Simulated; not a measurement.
## Single-point calculation, with input and output: NbVRe

The run: single-point calculation of NbVRe (Fmm2, 3 atoms in the cell). Method and program: DFT LDA, scalar-relativistic, plane waves, PAW, spin-polarised.

The structure derives from a Materials Project entry. Figures and captions count atoms from 1; the log counts them from 0 in places.

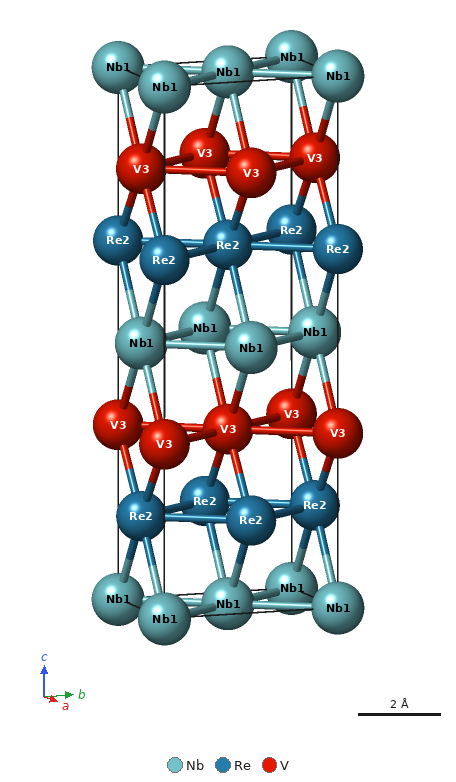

*The structure (ball-and-stick view of the cell 4 times as large as that of the calculation, set on its symmetry axes, seen slightly off an axis; atoms are numbered from 1 in the order of the input). An atom can appear more than once, as a periodic image.*

## The input
```yaml
crystal:
  lattice:
    - [0.0, 2.2676346042, 6.5764178523]
    - [1.5665417266, 0.0, 6.5764178523]
    - [1.5665417266, 2.2676346042, 0.0]
  atoms:
    - { symbol: Nb, position: [0.001049, 0.001049, 0.998951] }
    - { symbol: Re, position: [0.326249, 0.326249, 0.673751] }
    - { symbol: V, position: [0.672702, 0.672702, 0.327298], spin: 1.0 }
basis:
  ecutwfc: 420
  ecutrho_ratio: 4
kpoints:
  mp_grid: { grid: [14, 14, 14] }
hamiltonian:
  xc: lda
scf:
  occupations: { method: gaussian, width: 0.05 }
output:
  forces: true
  stress: true
  eigenvalues: true
  populations: true
magnetization:
  spin_polarized: true
```

Machine: 4 threads of Arm Neoverse V2, 24 GiB of memory available, shared host.

Launch command:
```bash
dft run input.yaml --threads 4 --pin off --max-ram 9216MiB --backend cpu --events-out ev --progress --plain --runs-dir out
```

## What the program printed
```
basis.fft_grid_basis auto: the FFT boxes are laid along the combinations [[1, -1, 0], [0, 1, 0], [0, 0, 1]] of the cell's own vectors, 2.756, 6.760 and 2.756 Å long. The dense box has 20×48×20 points. Along the cell's own vectors, as sized, it would have 48×48×20, 2.40 times as many. basis.fft_grid_basis: typed keeps the cell's own vectors: state it where this run's energies or levels are differenced outside the engine with another run's, or held beside a run that keeps those vectors.
Engine: dft, aarch64-unknown-linux-gnu
Pseudopotentials: kind: paw
Pseudopotential: Nb, paw, valence charge 13, recommended cutoff 420 eV (normal), Nb.paw
Pseudopotential: Re, paw, valence charge 15, recommended cutoff 420 eV (normal), Re.paw
Pseudopotential: V, paw, valence charge 13, recommended cutoff 420 eV (normal), V.paw
Functional definition: SPW92
  exchange = slater_x
  correlation = pw_c
Crystal: 3 atoms, lattice volume = 46.723 Å³
Basis set: ecut = 420 eV, 939 PW (Γ), FFT grids on a1−a2, a2, a3
Bands: 26, of which v1, the nominal top of the filled ones, is band 21 counted from 1 (20 counted from 0)
Symmetry: 4 space group operations
Space group: Fmm2 (ITA 42), of the structure as read, at distance tolerance 3.6e-5 Å
Magnetic group: BNS 42.219 (UNI 317), of the structure as read, at distance tolerance 3.6e-5 Å
k-points: 428 of 2744 (time reversal used)
Non-local potential: Nb, projectors of the file, l = 0: 3, l = 1: 2, l = 2: 2, l = 3: 1
Non-local potential: Re, projectors of the file, l = 0: 3, l = 1: 2, l = 2: 2, l = 3: 1
Non-local potential: V, projectors of the file, l = 0: 3, l = 1: 2, l = 2: 3, l = 3: 1
PAW form: soft (Blöchl's): semilocal exchange-correlation on the pseudo side does not see the compensation charge
PAW frozen core: Nb, regenerated for the run's functional, and the local potential with it (the file was generated under x = pbe(κ = 0.804, μ = 0.2195149727645171), c = pbe(β = 0.06672455060314922))
PAW frozen core: Re, regenerated for the run's functional, and the local potential with it (the file was generated under x = pbe(κ = 0.804, μ = 0.2195149727645171), c = pbe(β = 0.06672455060314922))
PAW frozen core: V, regenerated for the run's functional, and the local potential with it (the file was generated under x = pbe(κ = 0.804, μ = 0.2195149727645171), c = pbe(β = 0.06672455060314922))
PAW one-centre angular grid: Nb, 590 points (default); XC on 64 Gauss nodes
PAW one-centre angular grid: Re, 590 points (default); XC on 64 Gauss nodes
PAW one-centre angular grid: V, 590 points (default); XC on 64 Gauss nodes
Initial density: superposition of atomic densities (chi_scale 0.1, normalization cell)
Starting moments: Σ|m| = 1 μB on 1 of 3 sites
Initial wavefunctions: pseudopotential atomic-orbital guess
Functional: x = slater, c = lda
SCF iter   1: F=—  HF=-17912.497613 eV  |F-HF|=—  |Δ(HF+E_count)|=         —  Δρ=6.57e-2 (↑6.57e-2 ↓4.30e-2)  dr2=4.66e0  dr2_m=5.56e-1  M=0.050 μB ∫|m|=0.124 μB  β_m=0.30  ethr=3.10e-3  ⟨swp⟩=4.1  Hψ=77248  notcnv=0
Mixer restart at iter 1: flushing history
preconditioner: auto → Kerker (q_TF=auto, 2.670 Å⁻¹)  [metal: Δε(μ)=0.003 eV  Ē_g=4.927 eV  σ=0.050 eV  W_gap=0.03  n_scr=12 (ndim 8)  ℏωp=22.4 eV  f_vac=0.000  D(μ)=1.82/eV (n_scr^D=12)]
spin=Collinear: Kerker preconditioning applied to the charge; magnetization (m = ρ↑ − ρ↓) channel mixes plain (no charge-response kernel on spin).
SCF iter   2: F=—  HF=-17911.447370 eV  |F-HF|=—  |Δ(HF+E_count)|=    1.05e0  Δρ=4.21e-2 (↑4.21e-2 ↓3.51e-2)  dr2=2.51e0  dr2_m=2.81e-1  M=0.051 μB ∫|m|=0.109 μB  β_m=0.59  ethr=3.10e-3  ⟨swp⟩=2.5  Hψ=38076  notcnv=0  defer=981
SCF iter   3: F=—  HF=-17911.059831 eV  |F-HF|=—  |Δ(HF+E_count)|=   3.88e-1  Δρ=9.44e-3 (↑9.44e-3 ↓9.44e-3)  dr2=3.90e-1  dr2_m=1.33e-2  M=0.014 μB ∫|m|=0.046 μB  β_m=0.68  ethr=3.10e-3  ⟨swp⟩=2.4  Hψ=36596  notcnv=0  defer=981
SCF iter   4: F=—  HF=-17910.986617 eV  |F-HF|=—  |Δ(HF+E_count)|=   7.32e-2  Δρ=2.70e-3 (↑2.70e-3 ↓2.41e-3)  dr2=3.31e-2  dr2_m=5.17e-5  M=0.000 μB ∫|m|=0.010 μB  β_m=0.83  ethr=9.52e-4  ⟨swp⟩=2.1  Hψ=32691  notcnv=0  defer=896
SCF iter   5: F=—  HF=-17910.998359 eV  |F-HF|=—  |Δ(HF+E_count)|=   1.17e-2  Δρ=1.77e-3 (↑1.77e-3 ↓1.48e-3)  dr2=7.96e-3  dr2_m=1.06e-5  M=0.000 μB ∫|m|=0.003 μB  β_m=0.91  ethr=8.08e-5  ⟨swp⟩=2.2  Hψ=35363  notcnv=0  defer=877
SCF iter   6: F=—  HF=-17910.999695 eV  |F-HF|=—  |Δ(HF+E_count)|=   1.34e-3  Δρ=5.76e-4 (↑3.11e-4 ↓5.76e-4)  dr2=3.47e-4  dr2_m=1.15e-5  M=0.000 μB ∫|m|=0.002 μB  β_m=0.92  ethr=1.94e-5  ⟨swp⟩=2.0  Hψ=32574  notcnv=0  defer=873
SCF iter   7: F=—  HF=-17910.999751 eV  |F-HF|=—  |Δ(HF+E_count)|=   5.59e-5  Δρ=2.08e-4 (↑1.39e-4 ↓2.08e-4)  dr2=1.94e-4  dr2_m=8.76e-7  M=0.000 μB ∫|m|=0.001 μB  β_m=0.93  ethr=8.47e-7  ⟨swp⟩=2.0  Hψ=34587  notcnv=0  defer=873
SCF iter   8: F=—  HF=-17910.999747 eV  |F-HF|=—  |Δ(HF+E_count)|=   3.94e-6  Δρ=9.53e-5 (↑8.07e-5 ↓9.53e-5)  dr2=2.82e-5  dr2_m=3.09e-8  M=-0.000 μB ∫|m|=0.000 μB  β_m=0.89  ethr=4.73e-7  ⟨swp⟩=1.3  Hψ=22744  notcnv=0  defer=873
SCF iter   9: F=—  HF=-17910.999747 eV  |F-HF|=—  |Δ(HF+E_count)|=   1.39e-8  Δρ=9.68e-6 (↑9.68e-6 ↓9.24e-6)  dr2=5.95e-7  dr2_m=8.05e-10  M=-0.000 μB ∫|m|=0.000 μB  β_m=0.89  ethr=6.88e-8  ⟨swp⟩=2.0  Hψ=26106  notcnv=0  defer=873
SCF iter  10: F=—  HF=-17910.999747 eV  |F-HF|=—  |Δ(HF+E_count)|=   1.72e-8  Δρ=3.20e-6 (↑2.55e-6 ↓3.20e-6)  dr2=3.20e-8  dr2_m=1.23e-10  M=-0.000 μB ∫|m|=0.000 μB  β_m=0.94  ethr=1.45e-9  ⟨swp⟩=1.9  Hψ=24411  notcnv=0  defer=873
SCF iter  11: F=-17910.999747 eV  HF=-17910.999747 eV  |F-HF|=2.02e-8  |Δ(HF+E_count)|=   1.64e-9  Δρ=2.14e-6 (↑2.14e-6 ↓2.04e-6)  dr2=2.08e-8  dr2_m=1.29e-12  M=-0.000 μB ∫|m|=0.000 μB  ethr=7.81e-11  ⟨swp⟩=6.6  Hψ=69796  notcnv=0
SCF 1 converged in 11 iterations: F = -17910.999747 eV  dr2 = 2.08e-8
  greatest PAW one-centre occupation: 1.000 electrons in one spin orbital (limit 2), on the V atom at site 2 (counted from 0), in its partial waves of l = 0
```

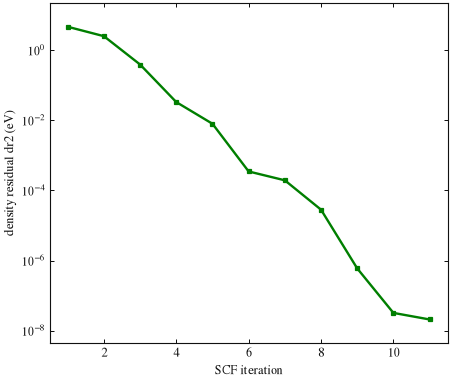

*Convergence of the self-consistent field: density residual dr2 against the SCF iteration.*

The residual falls at every step.

```
WARN: the starting moments were not kept: the SCF closed with an absolute magnetisation of 1.8e-6 μB, where they sum to 1 μB in size (1 site). That is at most 0.1 of that sum. Measured as dr2_m measures the in/out step, that magnetisation stands 9.6e-13 eV from none, at or under the dr2_threshold of 1.0e-7 eV: it is no larger than a step whose dr2_m would equal this threshold. The system may hold no moment; this SCF shows only that its start led to no more than that. To try another start: raise the starting moments (crystal.atoms[].spin, magnetization.per_species, magnetization.initial_magnetization, or on a non-collinear deck that types none of these the spinor_matrix: blocks that start its atoms; where the total moment is fixed, keep their sum and leave initial_magnetization as it is; typed ones take the place of any that the run laid by itself, positive ones on a crystal's lanthanoids without a Hubbard term where scf.initial_density.shell_occupations: [] is typed) or, if the notice of its spin-set hold's release reads "site moments contracting" or "site moments show no strong build", lengthen the hold (scf.mixing.spin_hold: { on: { confirm: 4 } }). Each may lead to a state that holds a moment. A second SCF, from the converged charge density, with the starting moments and any scf.initial_density.shell_occupations laid on it anew, would have followed, and was not run: the deck does not ask for one (magnetization.retry_lost_moments is false, the default). To let it run, set magnetization.retry_lost_moments: true and run the deck again, where that key's refused combinations let it; where memory then withholds it, that run's warning says so.
SCF converged after 11 iterations
Magnetization: -0.0000 μB (20.5000 up, 20.5000 down)
Absolute magnetization: 0.0000 μB (∫|ρ↑−ρ↓|, with the PAW one-centre terms)
Spin contamination: 0.0000 ħ² per cell (⟨S²⟩ above its minimum at these occupations)
Per-site moments (μB) at R_I (Å): [(-7.407070073415912e-8, 1.1335398915463222), (4.743538800306547e-7, 1.054318864599139), (-9.244439400937231e-7, 1.054318864599139)]
Free energy (F): -17910.999747 eV
Harris-Foulkes:  -17910.999747 eV  (|F-HF|=2.02e-8)
Internal energy: -17910.997687 eV  (E = F + TS)
E sigma→0 (E₀):  -17910.998717 eV
Entropy (-TS):   -0.002060 eV (-0.687 meV/atom)
Fermi energy:    19.041909 eV
--- Per-component energies (eV) ---
  E_band       = -316.587280
  E_kinetic    = 1270.794564
  E_local      = -2496.139029  (includes V_loc(G=0)·N_el)
  E_nonlocal   = 137.117201
  E_hartree    = 955.210831
  E_xc         = -704.180926
  E_vxc        = -681.655888  (∫ρ·V_xc dr)
  E_paw        = -12427.906417  (= ΣΔE_a)
  E_vpaw       = -457.124070  (= ΣTr[D̂ρ^β])
  E_aug_tail   = 0.000181  (compensation charges beyond the density's cutoff)
  E_ewald      = -4646.985012
  E_core_change = 1.090920  (= ΣΔE_core)
  E_smearing   = -0.002060  (= −TS)
  E_closure    = 0.000000  (closes the sum)
  Σ components = -17910.999747   (vs F -17910.999747, Δ=0.00e0)
--- Forces (eV/Å), atoms counted from 1 ---
  atom   1  Nb     0.00000000     0.00000000    -0.13817214
  atom   2  Re     0.00000000     0.00000000    -0.08113351
  atom   3  V      0.00000000     0.00000000     0.21931819
  max |Σ_I F_I| component: 1.25e-5 eV/Å
--- Stress (GPa, compression-positive) ---
      -14.852458       0.000000       0.000000
        0.000000     -14.441631       0.000000
        0.000000       0.000000     -14.688091
  P = ⅓ Tr σ = -14.6607 GPa (-146.607 kbar)
--- Band table (eV; the first three rows and the last of 856) ---
  k-point 0 ↑: bands = ["-61.0253", "-44.3483", "-35.2852", "-22.8667", "-22.6357", "-22.4673", "-18.5198", "-18.3275", "-18.2415", "-11.4694", "-10.7769", "-10.5242", "10.9123", "13.8879", "15.2167", "15.9135", "17.8087", "18.0120", "18.0220", "18.3862", "19.0564", "19.0812", "20.3378", "20.4965", "20.6938", "20.7485"]
  k-point 1 ↑: bands = ["-61.0231", "-44.3457", "-35.2756", "-22.8626", "-22.6548", "-22.4855", "-18.5173", "-18.3378", "-18.2516", "-11.4604", "-10.8199", "-10.5603", "11.0894", "14.0432", "15.3443", "15.9341", "17.7423", "17.8383", "18.0403", "18.3320", "18.8468", "19.0765", "20.2586", "20.4699", "20.6993", "20.8597"]
  k-point 2 ↑: bands = ["-61.0170", "-44.3384", "-35.2486", "-22.8509", "-22.7236", "-22.5204", "-18.5105", "-18.3761", "-18.2702", "-11.4347", "-10.9784", "-10.6199", "11.5908", "14.4523", "15.6391", "15.9775", "17.2866", "17.6824", "17.9122", "18.3051", "18.5919", "19.2218", "20.1336", "20.3732", "20.6676", "21.0032"]
  k-point 427 ↓: bands = ["-61.0253", "-44.3483", "-35.2852", "-22.8679", "-22.6357", "-22.4672", "-18.5165", "-18.3274", "-18.2415", "-11.4740", "-10.7772", "-10.5242", "11.2874", "13.6561", "14.4508", "15.8665", "17.8009", "18.0768", "18.4798", "18.7593", "18.8095", "19.7826", "20.1448", "20.4652", "20.4832", "20.7564"]
--- Löwdin populations: 3 sites ---
  site symbol       q [e]    m [muB]
     0     Nb     13.1448    -0.0000
     1     Re     14.8272     0.0000
     2      V     12.6875    -0.0000
  spilling = 0.008306 (of n_electrons = 41.000000)
```

## File populations.tsv
```
# site	symbol	l	j	q_up	q_dn
# orbitals = lowdin
# n_electrons = 41.000000
# spilling = 0.008306
0	Nb	0_4S	-	0.954303	0.954303
0	Nb	0_5S	-	0.405197	0.405197
0	Nb	1_4P	-	2.986694	2.986694
0	Nb	2_4D	-	2.226203	2.226203
1	Re	0_5S	-	0.977364	0.977364
1	Re	0_6S	-	0.460739	0.460739
1	Re	1_5P	-	2.993903	2.993903
1	Re	2_5D	-	2.981574	2.981573
2	V	0_3S	-	0.992476	0.992476
2	V	0_4S	-	0.380933	0.380933
2	V	1_3P	-	2.994765	2.994765
2	V	2_3D	-	1.975584	1.975585
```

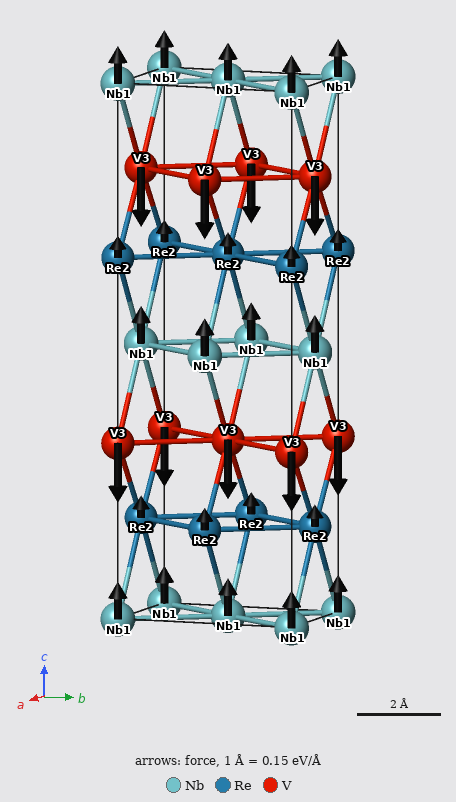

*Forces on the atoms as black arrows (ball-and-stick view of the cell 4 times as large as that of the calculation, set on its symmetry axes, seen slightly off an axis; atoms are numbered from 1 in the order of the input).*

The largest act on V3 (0.22 eV/Å); Nb1 (0.14 eV/Å); Re2 (0.08 eV/Å). The geometry is not a stationary point of this energy.

## Summary

- outcome: converged
- space group (tolerance 0.01 Å): Fmm2 (42)
- electrons treated: 41
- free energy: −17910.9997 eV
- Fermi energy: 19.042 eV
- gap on the k-point mesh: none (metallic)
- net moment of the cell: 0.00 μB
- integrated absolute moment: 0.00 μB
- pressure: −14.66 GPa
- largest force (length of the vector): 0.219 eV/Å
- wall time: 44 s (CPU time 2.8 min)
- peak memory: 1.1 GiB

## Notes

Warnings of the run: some starting moments were not kept. Spin–orbit coupling is left out, which matters for Re. The cell is under a tension of 14.7 GPa at this level, so it is not at its equilibrium volume.
